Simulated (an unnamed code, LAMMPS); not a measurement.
# Electronic structure of liquid (Rb,Cs)F at 760 K (72 atoms)

Aim: energy, forces, charges and density of states of liquid (Rb,Cs)F at 760 K (72 atoms) at a fixed geometry.

Program: the unnamed code. Level of theory: Kohn-Sham DFT, PBEsol, PAW (set soft_2), plane waves. Results are calculated unless marked as measured.

## 1. The starting structure

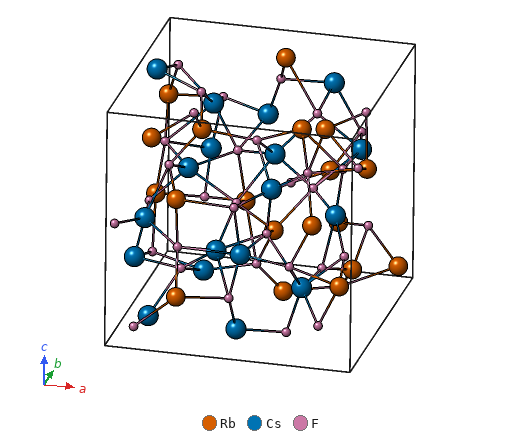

The cell as given, slightly off an axis (rubidium orange, caesium blue, fluorine pink). Some periodic images of atoms are drawn too.

The cell holds 72 atoms: 18 Rb, 18 Cs and 36 F. Cell: a = 13.192 Å, b = 13.192 Å, c = 13.192 Å, α = 90.0°, β = 90.0°, γ = 90.0°. 72 atoms (18 Rb, 18 Cs, 36 F) placed at random at 3.34 g/cm³, melted at 1800 K for 10 ps at fixed volume with the Lennard-Jones and Coulomb ion parameters for SPC/E (Joung and Cheatham, J. Phys. Chem. B 112, 9020 (2008)), full charges. Snapshot at the end of a hold of 20 ps at 760 K and fixed volume.

Limits known from the start: The starting topology of bonds comes from the classical model, and needn't be the one that DFT or experiment would give. The ion parameters were fitted for water, not for melts, so the starting structure of this cell may lie well off the real melt's. Only the Γ point is sampled, in a cell whose shortest periodic width is 13 Å. Spin–orbit coupling is left out, which matters for the levels of the heavy elements.

## 2. The classical run that made the cell

A classical potential makes the cell.

This step: classical MD, Lennard-Jones and Coulomb ion parameters for SPC/E (Joung and Cheatham, J. Phys. Chem. B 112, 9020 (2008)), full charges (LAMMPS 22 Jul 2025 - Update 4).

The input, in.lmp:

```
# melt-quench of Rb18Cs18F36
units metal
atom_style charge
boundary p p p
region box block 0 13.1917 0 13.1917 0 13.1917
create_box 3 box
mass 1 85.4678   # Rb
mass 2 132.9055   # Cs
mass 3 18.9984   # F
create_atoms 1 random 18 825470 NULL overlap 2.2 maxtry 2000
create_atoms 2 random 18 825477 NULL overlap 2.2 maxtry 2000
create_atoms 3 random 36 825484 NULL overlap 2.2 maxtry 2000
pair_style lj/cut/coul/long 9.0
pair_modify mix arithmetic tail yes
pair_coeff 1 1 0.019302 3.0950   # Rb
pair_coeff 2 2 0.003897 3.6010   # Cs
pair_coeff 3 3 0.000321 4.0215   # F
set type 1 charge 1
set type 2 charge 1
set type 3 charge -1
kspace_style pppm 1.0e-4
neigh_modify delay 0 every 1 check yes
thermo_style custom step time temp pe press density
thermo_modify norm yes
timestep 0.002
thermo 100
min_style cg
minimize 1e-4 1e-4 200 2000
reset_timestep 0
velocity all create 1800 825471 mom yes dist gaussian
fix lim all nve/limit 0.05
fix lan all langevin 1800 1800 0.2 825472 zero yes
thermo 500
run 1000 post no
# [... 10 lines left out ...]
compute msd all msd com yes
thermo 2500
fix md all nvt temp 760 760 0.2
run 10000 post no
print "== T760: mean square displacement over the hold $(c_msd[4]:%.2f) A^2"
unfix md
uncompute msd
write_dump all custom T760.dump id type xs ys zs modify sort id
```

Launch:

```console
$ lmp -in in.lmp -log none -nocite
```

Numbers of over 12 decimals in the logs are rounded to 6 here.

What it wrote:

```text
LAMMPS (22 Jul 2025 - Update 4)
Created orthogonal box = (0 0 0) to (13.1917 13.1917 13.1917)
Created 18 atoms
Created 18 atoms
Created 36 atoms
PPPM initialization ...
  G vector (1/distance) = 0.3089196
  grid = 9 9 9
  estimated relative force accuracy = 7.3154557e-05
   Step          Time           Temp          PotEng         Press         Density
         0   0              0             -0.74250959     162904.67      3.3380024
       100   0.2            0             -3.8969877     -6915.8912      3.3380024
       109   0.218          0             -3.9043299     -6582.458       3.3380024
Minimization stats:
  Stopping criterion = energy tolerance
  Energy initial, next-to-last, final =
     -0.74250959329591  -3.90395771823956  -3.90432987973283
  Force two-norm initial, final = 88.088744 0.43190788
  Iterations, force evaluations = 109 137
   Step          Time           Temp          PotEng         Press         Density
         0   0              1800          -3.9043299      1103.7528      3.3380024
       500   1              1389.7224     -3.6549695      6452.6624      3.3380024
      1000   2              1971.7814     -3.7171182      193.19291      3.3380024
   Step          Time           Temp          PotEng         Press         Density
      1000   2              1971.7814     -3.7171182      193.19291      3.3380024
      1666   3.332          1975.9364     -3.6634165      9290.3349      3.3380024
      2499   4.998          1504.4792     -3.6796655      8252.5099      3.3380024
      3332   6.664          1577.287      -3.6573319      3674.4479      3.3380024
      4165   8.33           1714.9422     -3.6697659      8127.1395      3.3380024
      4998   9.996          1906.5416     -3.6892763      10030.758      3.3380024
[... 2 lines left out ...]
   Step          Time           Temp          PotEng         Press         Density
[... 5 lines left out ...]
   Step          Time           Temp          PotEng         Press         Density
[... 2 lines left out ...]
     12500   25             924.43128     -3.83543       -2955.9622      3.3380024
     15000   30             843.39132     -3.8125633     -622.02332      3.3380024
     17500   35             782.33513     -3.8191289     -8156.726       3.3380024
     18500   37             838.47529     -3.8255803      1211.9936      3.3380024
== T760: mean square displacement over the hold 10.60 A^2
```

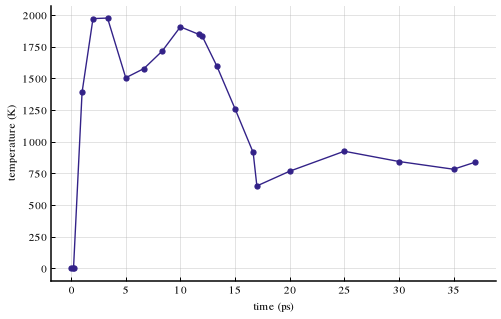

Temperature, plotted against time.

## 3. Plane-wave single point

The electrons are solved once, with the atoms held.

The input, input.yaml:

```yaml
crystal:
  lattice:
    - [13.1917, 0.0, 0.0]
    - [0.0, 13.1917, 0.0]
    - [0.0, 0.0, 13.1917]
  atoms:
    - { symbol: Rb, position: [0.54573, 0.5501, 0.33364] }
    - { symbol: Rb, position: [0.69745, 0.84782, 0.48644] }
    - { symbol: Rb, position: [0.9745, 0.34223, 0.72994] }
    - { symbol: Rb, position: [0.96651, 0.89669, 0.08735] }
    - { symbol: Rb, position: [0.01081, 0.94652, 0.6954] }
    - { symbol: Rb, position: [0.68606, 0.42791, 0.83301] }
    - { symbol: Rb, position: [0.70025, 0.97843, 0.21194] }
    - { symbol: Rb, position: [0.24449, 0.15827, 0.59142] }
    - { symbol: Rb, position: [0.92969, 0.09039, 0.32318] }
    - { symbol: Rb, position: [0.80908, 0.11773, 0.55927] }
    - { symbol: Rb, position: [0.29076, 0.38084, 0.80634] }
    - { symbol: Rb, position: [0.84018, 0.65663, 0.1561] }
    - { symbol: Rb, position: [0.02293, 0.71128, 0.36765] }
    - { symbol: Rb, position: [0.28524, 0.00982, 0.23755] }
    - { symbol: Rb, position: [0.83671, 0.20864, 0.93901] }
    - { symbol: Rb, position: [0.54068, 0.73294, 0.99833] }
    - { symbol: Rb, position: [0.16874, 0.05231, 0.88995] }
    - { symbol: Rb, position: [0.38305, 0.7367, 0.36568] }
    - { symbol: Cs, position: [0.04451, 0.62368, 0.93745] }
    - { symbol: Cs, position: [0.59661, 0.30088, 0.61652] }
    - { symbol: Cs, position: [0.47259, 0.24504, 0.02662] }
    - { symbol: Cs, position: [0.41936, 0.93877, 0.65938] }
    - { symbol: Cs, position: [0.11181, 0.25623, 0.03741] }
    - { symbol: Cs, position: [0.69796, 0.89509, 0.84339] }
    - { symbol: Cs, position: [0.08493, 0.29039, 0.44054] }
    - { symbol: Cs, position: [0.00534, 0.44501, 0.20165] }
    - { symbol: Cs, position: [0.36329, 0.34182, 0.31157] }
    - { symbol: Cs, position: [0.19117, 0.56135, 0.55681] }
    - { symbol: Cs, position: [0.73188, 0.26921, 0.22314] }
    - { symbol: Cs, position: [0.5294, 0.61948, 0.63006] }
    - { symbol: Cs, position: [0.51201, 0.14352, 0.39056] }
    - { symbol: Cs, position: [0.86289, 0.69174, 0.65982] }
    - { symbol: Cs, position: [0.24028, 0.76615, 0.75582] }
    - { symbol: Cs, position: [0.81594, 0.4701, 0.46057] }
    - { symbol: Cs, position: [0.18914, 0.93794, 0.48717] }
    - { symbol: Cs, position: [0.24609, 0.60889, 0.10466] }
    - { symbol: F, position: [0.20734, 0.3993, 0.19416] }
    - { symbol: F, position: [0.16174, 0.36876, 0.64461] }
    - { symbol: F, position: [0.89862, 0.29187, 0.36644] }
    - { symbol: F, position: [0.01901, 0.06344, 0.4999] }
    - { symbol: F, position: [0.29597, 0.22776, 0.93876] }
    - { symbol: F, position: [0.75612, 0.25176, 0.72395] }
    - { symbol: F, position: [0.68428, 0.68236, 0.79601] }
    - { symbol: F, position: [0.84138, 0.4821, 0.65776] }
    - { symbol: F, position: [0.45486, 0.63514, 0.14563] }
    - { symbol: F, position: [0.75937, 0.48432, 0.22211] }
    - { symbol: F, position: [0.75744, 0.80646, 0.01503] }
    - { symbol: F, position: [0.84055, 0.11012, 0.13584] }
    - { symbol: F, position: [0.04493, 0.5209, 0.41646] }
    - { symbol: F, position: [0.34906, 0.7345, 0.5789] }
    - { symbol: F, position: [0.19232, 0.82715, 0.32452] }
    - { symbol: F, position: [0.49117, 0.11555, 0.60053] }
    - { symbol: F, position: [0.56678, 0.34959, 0.40302] }
    - { symbol: F, position: [0.48577, 0.87621, 0.84377] }
    - { symbol: F, position: [0.03006, 0.63727, 0.14817] }
    - { symbol: F, position: [0.52071, 0.91657, 0.38629] }
    - { symbol: F, position: [0.07912, 0.82754, 0.87738] }
    - { symbol: F, position: [0.65946, 0.3157, 0.00516] }
    - { symbol: F, position: [0.24264, 0.55467, 0.89013] }
    - { symbol: F, position: [0.10684, 0.04009, 0.07816] }
    - { symbol: F, position: [0.22419, 0.98546, 0.69252] }
    - { symbol: F, position: [0.85844, 0.8347, 0.27414] }
    - { symbol: F, position: [0.81055, 0.89677, 0.64537] }
    - { symbol: F, position: [0.39579, 0.53344, 0.44169] }
    - { symbol: F, position: [0.95725, 0.38789, 0.95223] }
    - { symbol: F, position: [0.46982, 0.1341, 0.2027] }
    - { symbol: F, position: [0.50276, 0.43022, 0.763] }
    - { symbol: F, position: [0.68287, 0.6333, 0.49622] }
    - { symbol: F, position: [0.25918, 0.13127, 0.3997] }
    - { symbol: F, position: [0.05196, 0.73717, 0.58282] }
    - { symbol: F, position: [0.72476, 0.09544, 0.38223] }
    - { symbol: F, position: [0.98758, 0.14608, 0.81452] }
kpoints:
  mp_grid: { grid: [1, 1, 1] }
hamiltonian:
  xc: pbesol
scf:
  occupations: { method: gaussian, width: 0.05 }
output:
  forces: true
  stress: true
  populations: intrinsic
  dos:
    method: { smearing: { sigma: 0.15 } }
    de: 0.1
    projected: { site_lists: { Cs: [Cs], F: [F], Rb: [Rb] } }
  eigenvalues: true
  write_density: true
  write_potential: true
  volumetric_format: npy
```

Launch:

```console
$ dft run input.yaml --threads 8 --pin off --max-ram 15872MiB --backend cpu --events-out ev --progress --plain --runs-dir out
```

What it wrote:

```text
Engine: dft, aarch64-unknown-linux-gnu
Pseudopotentials: kind: paw
Pseudopotential: Rb, paw, valence charge 9, recommended cutoff 420 eV (normal), Rb.paw
Pseudopotential: Cs, paw, valence charge 9, recommended cutoff 420 eV (normal), Cs.paw
Pseudopotential: F, paw, valence charge 7, recommended cutoff 420 eV (normal), F.paw
Functional definition: PBEsol
  exchange = pbesol_x
  correlation = pbesol_c
Crystal: 72 atoms, lattice volume = 2295.632 Å³
Basis set: ecut = 420 eV, 44713 PW (Γ), exchange–correlation on 180×180×180 points (8 copies of the dense FFT grid, shifted against one another)
Bands: 360, of which v1, the nominal top of the filled ones, is band 288 counted from 1 (287 counted from 0)
Symmetry: 1 space group operations
Space group: P1 (ITA 1), of the structure as read, at distance tolerance 1.3e-4 Å
k-points: 1
Non-local potential: Rb, projectors of the file, l = 0: 3, l = 1: 2, l = 2: 2
Non-local potential: Cs, projectors of the file, l = 0: 3, l = 1: 2, l = 2: 2, l = 3: 2
Non-local potential: F, projectors of the file, l = 0: 2, l = 1: 2, l = 2: 1
PAW form: soft (Blöchl's): semilocal exchange-correlation on the pseudo side does not see the compensation charge
PAW frozen core: Rb, regenerated for the run's functional, and the local potential with it (the file was generated under x = pbe(κ = 0.804, μ = 0.219515), c = pbe(β = 0.066725))
PAW frozen core: Cs, regenerated for the run's functional, and the local potential with it (the file was generated under x = pbe(κ = 0.804, μ = 0.219515), c = pbe(β = 0.066725))
PAW frozen core: F, regenerated for the run's functional, and the local potential with it (the file was generated under x = pbe(κ = 0.804, μ = 0.219515), c = pbe(β = 0.066725))
PAW one-centre angular grid: Rb, 110 points (default); XC on 64 Gauss nodes
PAW one-centre angular grid: Cs, 194 points (default); XC on 64 Gauss nodes
PAW one-centre angular grid: F, 110 points (default); XC on 64 Gauss nodes
Initial density: superposition of atomic densities (neutral atoms: chi_scale 0, normalization atom), corrected by the library's trained network
Initial wavefunctions: pseudopotential atomic-orbital guess
Functional: x = pbesol(κ = 0.804, μ = 0.123457), c = pbesol(β = 0.046)
SCF iter   1: F=—  HF=-187344.382840 eV  |F-HF|=—  |Δ(HF+E_count)|=         —  Δρ=8.12e-3  dr2=1.07e0  ethr=1.77e-3  ⟨swp⟩=7.0  Hψ=1672  notcnv=0  defer=50
preconditioner: auto → Resta (q_TF=auto, 2.167 Å⁻¹)  ε∞=2.8  [insulator: Δε(μ)=3.315 eV  Ē_g=13.501 eV  σ=0.050 eV  W_gap=1.00  n_scr=388 (ndim 8)  ℏωp=17.9 eV  f_vac=0.245  D(μ)=0.00/eV (n_scr^D=0)  ε∞_Penn≈2.8]
SCF iter   2: F=—  HF=-187344.153244 eV  |F-HF|=—  |Δ(HF+E_count)|=   2.30e-1  Δρ=3.23e-3  dr2=1.39e-1  ethr=1.87e-4  ⟨swp⟩=2.0  Hψ=690  notcnv=0  defer=66
SCF iter   3: F=—  HF=-187344.122995 eV  |F-HF|=—  |Δ(HF+E_count)|=   3.02e-2  Δρ=5.54e-4  dr2=1.35e-2  ethr=2.41e-5  ⟨swp⟩=2.0  Hψ=551  notcnv=0  defer=66
SCF iter   4: F=—  HF=-187344.125288 eV  |F-HF|=—  |Δ(HF+E_count)|=   2.29e-3  Δρ=2.82e-4  dr2=1.67e-3  ethr=2.34e-6  ⟨swp⟩=2.0  Hψ=528  notcnv=0  defer=66
SCF iter   5: F=—  HF=-187344.125290 eV  |F-HF|=—  |Δ(HF+E_count)|=   1.71e-6  Δρ=1.56e-4  dr2=4.58e-4  ethr=2.89e-7  ⟨swp⟩=2.0  Hψ=564  notcnv=0  defer=66
SCF iter   6: F=—  HF=-187344.125301 eV  |F-HF|=—  |Δ(HF+E_count)|=   1.14e-5  Δρ=2.86e-5  dr2=3.09e-5  ethr=7.95e-8  ⟨swp⟩=2.0  Hψ=564  notcnv=0  defer=66
SCF iter   7: F=—  HF=-187344.125496 eV  |F-HF|=—  |Δ(HF+E_count)|=   1.95e-4  Δρ=2.22e-5  dr2=8.63e-6  ethr=5.36e-9  ⟨swp⟩=2.0  Hψ=630  notcnv=0  defer=66
SCF iter   8: F=—  HF=-187344.125496 eV  |F-HF|=—  |Δ(HF+E_count)|=   4.76e-7  Δρ=6.80e-6  dr2=9.83e-7  ethr=1.50e-9  ⟨swp⟩=2.0  Hψ=564  notcnv=0  defer=66
SCF iter   9: F=-187344.125496 eV  HF=-187344.125496 eV  |F-HF|=4.00e-8  |Δ(HF+E_count)|=   4.20e-7  Δρ=1.61e-6  dr2=8.71e-8  ethr=1.74e-11  ⟨swp⟩=21.0  Hψ=3360  notcnv=0
SCF 1 converged in 9 iterations: F = -187344.125496 eV  dr2 = 8.71e-8
  greatest PAW one-centre occupation: 0.973 electrons in one spin orbital (limit 2), on the Rb atom at site 11 (counted from 0), in its partial waves of l = 0
WARN: The input density's exchange-correlation potential varies sharply where the density is thin. Do not read a vacuum level from v_tot or v_xc, or from such a field of the output density. On a cell that repeats whose density bears no net charge and no dipole along the vacuum's axis use v_es (v_loc + v_h of the components); [...]
SCF converged after 9 iterations
Free energy (F): -187344.125496 eV
Harris-Foulkes:  -187344.125496 eV  (|F-HF|=4.00e-8)
Internal energy: -187344.125496 eV  (E = F + TS)
E sigma→0 (E₀):  -187344.125496 eV
Fermi energy:    3.375291 eV
--- Per-component energies (eV) ---
  E_band       = -3973.916175
  E_kinetic    = 13475.824291
  E_local      = -46095.675586  (includes V_loc(G=0)·N_el)
  E_nonlocal   = 6354.812485
  E_hartree    = 17072.698462
  E_xc         = -8306.156231
  E_vxc        = -8425.040821  (∫ρ·V_xc dr)
  E_paw        = -142907.440900  (= ΣΔE_a)
  E_vpaw       = -3429.299316  (= ΣTr[D̂ρ^β])
  E_aug_tail   = 0.072644  (compensation charges beyond the density's cutoff)
  E_ewald      = -26944.609551
  E_core_change = 6.348889  (= ΣΔE_core)
  E_smearing   = -0.000000  (= −TS)
  E_closure    = -0.000000  (closes the sum)
  Σ components = -187344.125496   (vs F -187344.125496, Δ=0.00e0)
--- Forces (eV/Å), atoms counted from 1 ---
  atom   1  Rb     1.10687655    -0.38714720    -0.36739204
  atom   2  Rb    -0.18297760    -0.02602337    -0.37867969
  atom   3  Rb    -0.40833774    -0.02589654     0.33121062
  atom   4  Rb    -0.15643850     0.09722525    -0.08073540
  atom   5  Rb    -0.30298617    -0.01198219     0.06425321
  atom   6  Rb     0.27521920     0.24925991     0.16450771
  atom   7  Rb    -0.03266558    -0.17375925     0.11498698
  atom   8  Rb     0.39218817     0.41839721     0.54334947
  atom   9  Rb    -0.25429683    -0.12714461    -0.31095972
  atom  10  Rb     0.04183637    -0.01644036     0.41805263
  atom  11  Rb     0.44011750     0.30157150    -0.04053683
  atom  12  Rb    -1.04138201     0.27944406    -0.03402584
  atom  13  Rb    -0.00908295     0.33023393    -0.01795866
  atom  14  Rb     0.09181367     0.16288421    -0.20065775
[...]
atom  71  F      0.32210889    -0.27823967    -0.11551572
  atom  72  F      0.42750951    -0.21209084    -0.00049867
  max |Σ_I F_I| component: 6.88e-5 eV/Å
--- Stress (GPa, compression-positive) ---
       -0.669534      -0.182652       0.058068
       -0.182652      -0.891227       0.233967
        0.058068       0.233967      -0.519048
  P = ⅓ Tr σ = -0.6933 GPa (-6.933 kbar)
--- Band table (eV) ---
  k-point 0: bands = ["-24.0379", "-23.8698", "-23.5412", "-23.4791", [... 344 levels ...], "8.8877", "8.9194", "8.9424", "8.9570", "8.9922", "9.0070", "9.0376", "9.0576", "9.0790", "9.1584", "9.1746", "9.2178"]
--- intrinsic populations: 72 sites ---
  site symbol       q [e]
     0     Rb      8.1398
     1     Rb      8.1315
     2     Rb      8.1395
[...]
71      F      7.8777
  spilling = 0.000000 (of n_electrons = 576.000000)
```

Run time: 15 s. Hardware: 8 threads of Arm Neoverse V2, shared host; peak memory 2.6 GiB; 1.8 min of CPU time.

The program notes that the exchange-correlation potential is rough where the density is thin.

Numbers from this run:

| Property | Result |
| --- | --- |
| free energy | -187344.1255 eV |
| free energy per atom | -2602.0017 eV/atom |
| SCF cycles | 9 |
| pressure | -0.6933 GPa |
| r.m.s. force component | 0.3014 eV/Å |
| longest force | 1.229 eV/Å |
| Fermi energy | 3.375 eV |
| gap (highest filled to lowest empty level) | 3.593 eV |

Length of the force by element:

```
element  coordination  atoms  mean length of the force (eV/Å)  spread   least   most
     Cs           all     18                            0.539   0.238  0.0863   1.14
      F           all     36                            0.442   0.150   0.158  0.828
     Rb           all     18                            0.480   0.277   0.201   1.23
```

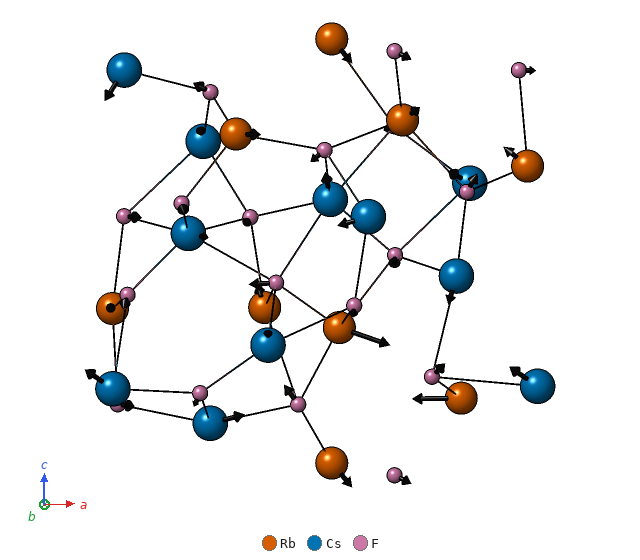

Forces as arrows; the longest in the cell is 1.23 eV/Å. Drawn is a slice 7 Å thick, seen along the normal of the ac plane. Bonds to atoms that aren't drawn are left out.

Intrinsic-atomic-orbital charges by element:

| element | coordination | atoms | mean charge (e) | spread | least | most |
| --- | --- | --- | --- | --- | --- | --- |
| Cs | all | 18 | 0.918 | 0.011 | 0.901 | 0.943 |
| F | all | 36 | -0.891 | 0.0081 | -0.906 | -0.871 |
| Rb | all | 18 | 0.866 | 0.0096 | 0.848 | 0.892 |

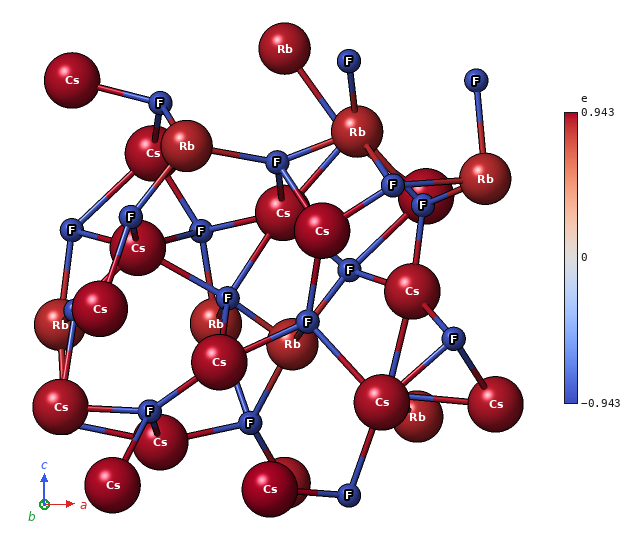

Atoms coloured by intrinsic-atomic-orbital charge. Drawn is a slice 7 Å thick, seen along the normal of the ac plane.

Density of states as counts of states in windows of 1 eV (from the Fermi level), total and the larger projections:

```csv
from (eV),to (eV),total,F p,Cs p,Rb s,Rb p
-14,-12,0.0,0.0,0.0,0.0,0.0
-12,-11,27.9,0.3,0.3,0.1,27.1
-11,-10,73.7,0.9,0.4,0.2,71.9
-10,-9,13.4,0.3,6.6,0.0,6.3
-9,-8,43.1,1.5,40.6,0.2,0.5
-8,-7,55.5,2.4,52.3,0.2,0.2
-7,-6,2.4,0.1,2.2,0.0,0.0
-6,-5,0.0,0.0,0.0,0.0,0.0
-5,-4,6.4,6.0,0.2,0.1,0.1
-4,-3,92.3,87.3,1.6,0.7,0.6
-3,-2,108.2,102.6,2.4,0.5,0.5
-2,-1,9.0,8.5,0.2,0.0,0.0
-1,1,0.0,0.0,0.0,0.0,0.0
1,2,1.9,0.0,0.0,0.9,0.0
2,3,6.2,0.2,0.1,2.6,0.1
3,4,31.0,0.9,0.4,9.7,0.2
4,5,51.2,0.8,0.2,6.8,0.1
```

Between -26 and -14 eV lie 111 more states.

The stored curve holds about 543 of the 576 electrons; the rest, give or take the few that broadening carries across the Fermi level, lie in deeper levels below its range.

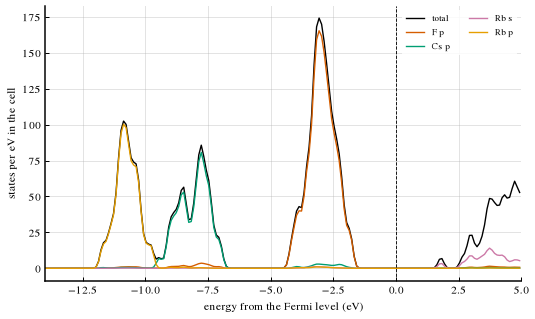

Total and projected density of states, with the broadening of the input.

The levels nearest the highest filled one (over half full), pooled over k-points and spins:

```
level less the highest filled one (eV)  occupation
                                -0.285           2
                                -0.240           2
                                -0.176           2
                               -0.0586           2
                               -0.0106           2
                                     0           2
                                  3.59           0
                                  4.46           0
                                  4.68           0
                                  4.75           0
                                  4.81           0
                                  4.88           0
```

[end of part 1 of 2]

[Logs are printed without paths, hosts, clocks, repeated set-up lines and the standing remarks that a program may print on its own settings, such as how far it seeks lower states.]

[Hosts, paths, dates, database ids (printed as entryN), source tags and the programs' standing remarks are cut or masked in the printed files.]
